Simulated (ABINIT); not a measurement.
# Phonon dispersion of Ir

Iridium (Ir) in the cubic space group Fm3̄m; a = 3.867 Å. Frequencies computed with PBE in ABINIT from force constants that density-functional perturbation theory gave on 6 × 6 × 6 wavevectors (a plane-wave cutoff of 816 eV and 12 × 12 × 12 k-points), at the computed lattice constants. The density of states is smoothed a little.

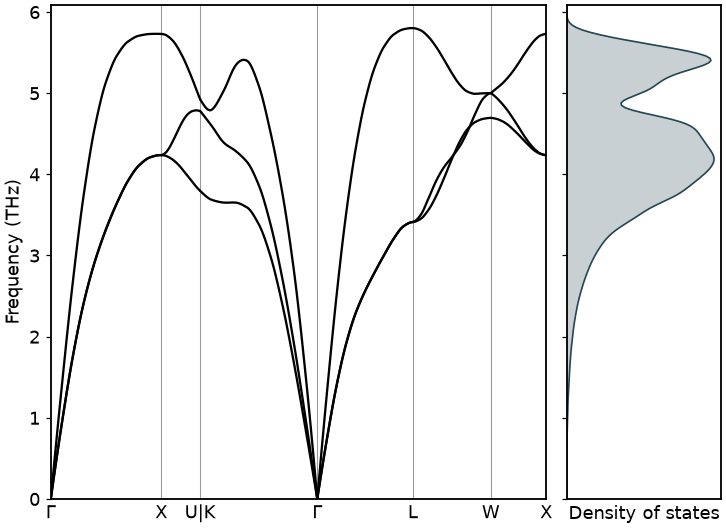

One atom in the primitive cell leaves just the three acoustic branches. The top of the dispersion is 5.80 THz, reached at L. The slopes of the acoustic branches next to Γ give speeds of sound towards X of 3.6 km/s for the two transverse waves and 5.4 km/s for the longitudinal one. Along Γ–X, for example, the two lowest branches coincide: they are the transverse acoustic pair, which reaches 4.24 THz at X. At 300 K the thermal energy kT corresponds to 6.25 THz; the harmonic heat capacity then reaches 96 % of the classical 3R per mole of atoms.

| point | frequencies (THz) |
| --- | --- |
| Γ | 0.00 (3×) |
| X | 4.24 (2×), 5.73 |
| U, K | 3.80, 4.78, 4.92 |
| L | 3.41 (2×), 5.80 |
| W | 4.69, 5.00 (2×) |

Measured cost of this study's runs, whether or not they are used above (ABINIT, PBE, Ir, 1 atom, k-mesh 12×12×12, cutoff 30 Ha), on shared hosts:

| run | q-mesh | hardware | wall time |
| --- | --- | --- | --- |
| single point | – | 16 MPI ranks of Arm Neoverse V1 | 4.7 s |
| phonons by linear response | 6×6×6 | 16 MPI ranks of Arm Neoverse V1 | 33 min |
| phonon dispersion | 6×6×6 | 1 thread of Arm Neoverse V1 | 0.56 s |

Each time is that of one step. Some steps read the files of earlier runs, which need not all be listed here.
